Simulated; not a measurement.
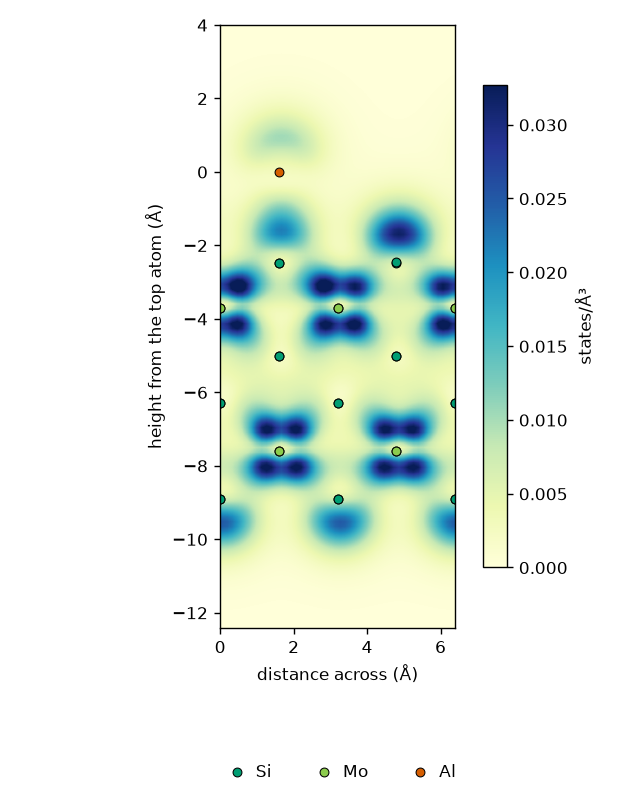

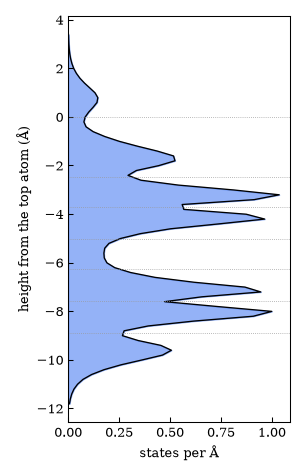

Density of all states between −0.50 and −0.25 eV (zero: the Fermi level) of Si2Mo(001) (I4/mmm bulk, 6 atomic planes (those closer than 0.6 Å count as one), 6 Å, Si-terminated) with one adsorbed Al in a 2 × 2 cell: side view, averaged along the second cell vector, and the full density summed over planes, the part near the nuclei included (dotted lines mark the atomic planes).

The first picture shows the smooth PAW orbitals' density alone, which lacks about 10 % of these states' charge, near the nuclei; the shares below count all of it.

Level of theory: DFT PBE, scalar-relativistic, plane waves, PAW. Cutoff 420 eV, 9 × 9 k-points, Gaussian smearing 0.1 eV, dipole correction. The slab is a cut without reconstruction beyond its cell, at the source's lattice constants, with its lower half held fixed and the rest relaxed. The adsorbates repeat every 6.4 Å and interact, so states at the Fermi level and the work function belong to this dense array. The adsorbate kept the symmetry of its starting site, so it may sit on a saddle point. No spin polarisation (the relaxation was started with spin and lost its moment; a magnetic state may still lie lower). The run warns that the functional's potential is rough in the thin density of the vacuum, where the tip is; weak contrasts and barriers may feel it. On this mesh the free atoms still feel up to 0.15 eV/Å.

### Where in the slab do these states sit?

The window holds 5.1 states per cell. Shares by plane (space cut midway between planes), top to bottom: Al 8 %, Si (4 atoms) 17 %, Mo (4 atoms) 21 %, Si (4 atoms) 8 %, Si (4 atoms) 9 %, Mo (4 atoms) 20 %, Si (4 atoms) 18 %; the outer planes' shares include the vacuum, and density in a gap between layers is shared out between the planes on either side.

Cost: of two timed runs behind this (inputs of 25 atoms), the shorter needed 75 s of wall time and the longer 3.5 min, on 4 threads of Intel Xeon Platinum 8488C (Sapphire Rapids). For example: PBE relaxation, 3.5 min. Launch command: `dft run input.yaml --threads 4 --pin off --max-ram 8847MiB --backend cpu --events-out ev --progress --plain --runs-dir out`. The hosts were shared, so the times are rough. The program was a development build.
